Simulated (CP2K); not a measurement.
System: TiOs, space group Pm-3m (No. 221).

Structure:
```
Os Ti
1.0
     3.08000    0.00000    0.00000
     0.00000    3.08000    0.00000
     0.00000    0.00000    3.08000
Os Ti
1 1
Direct
  0.00000 0.00000 0.00000
  0.50000 0.50000 0.50000
```

Calculation (CP2K 2026.2): DFT in Gaussian orbitals with a plane-wave density, no spin polarisation; energies at scaled volumes of the given cell, shape and fractions fixed, counted from the fit's minimum, third-order Birch-Murnaghan fit. Level: PBEsol.

| setting | value |
| --- | --- |
| k mesh | 9×9×9 |
| occupations | Fermi–Dirac |
| smearing width | 0.05 eV |
| potentials | GTH PBE with UZH TZVP basis |
| density cutoff | 6123 eV |
| program settings | ngrids 4, basis sets Os TZVP-MOLOPT-PBE-GTH-q16, basis sets Ti TZVP-MOLOPT-PBE-GTH-q12, cutoff ry 450 Ry, rel cutoff ry 60 Ry |

What does the calculation give for the energy and pressure against volume? The volume takes the values 13.73, 14.02, 14.32, 14.61, 14.90, 15.19, 15.49 Å³/atom.

A third-order Birch–Murnaghan fit gives V0 = 14.40 Å³/atom, B0 = 265 GPa and B′ = 4.1. The energy is 27.78 meV/atom at volume 13.73 Å³/atom and 59.95 meV/atom at 15.49 Å³/atom; the lowest computed point is at volume 14.32 Å³/atom (0.40 meV/atom), in a single well. The pressure falls from 13.96 GPa at volume 13.73 Å³/atom to −16.51 GPa at 15.49 Å³/atom, and changes sign near 14.40 Å³/atom.

```json
{"volume (Å³/atom)": "13.73", "energy (meV/atom)": "27.78", "pressure (GPa)": "13.96"}
{"volume (Å³/atom)": "14.02", "energy (meV/atom)": "8.43", "pressure (GPa)": "7.39"}
{"volume (Å³/atom)": "14.32", "energy (meV/atom)": "0.40", "pressure (GPa)": "1.53"}
{"volume (Å³/atom)": "14.61", "energy (meV/atom)": "2.49", "pressure (GPa)": "-3.72"}
{"volume (Å³/atom)": "14.90", "energy (meV/atom)": "13.66", "pressure (GPa)": "-8.44"}
{"volume (Å³/atom)": "15.19", "energy (meV/atom)": "32.99", "pressure (GPa)": "-12.69"}
{"volume (Å³/atom)": "15.49", "energy (meV/atom)": "59.95", "pressure (GPa)": "-16.51"}
```

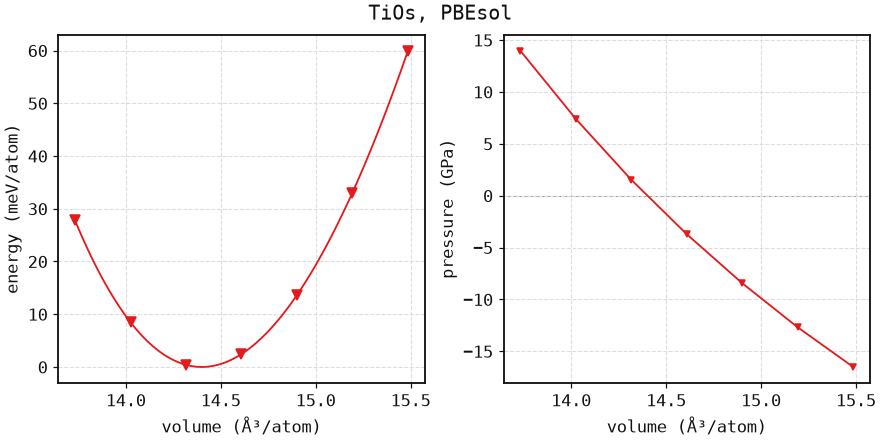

Timing: the PBEsol equation of state behind this (2 atoms in its input) took 8.3 min on one thread of Arm Neoverse V2. The host was shared with other jobs.
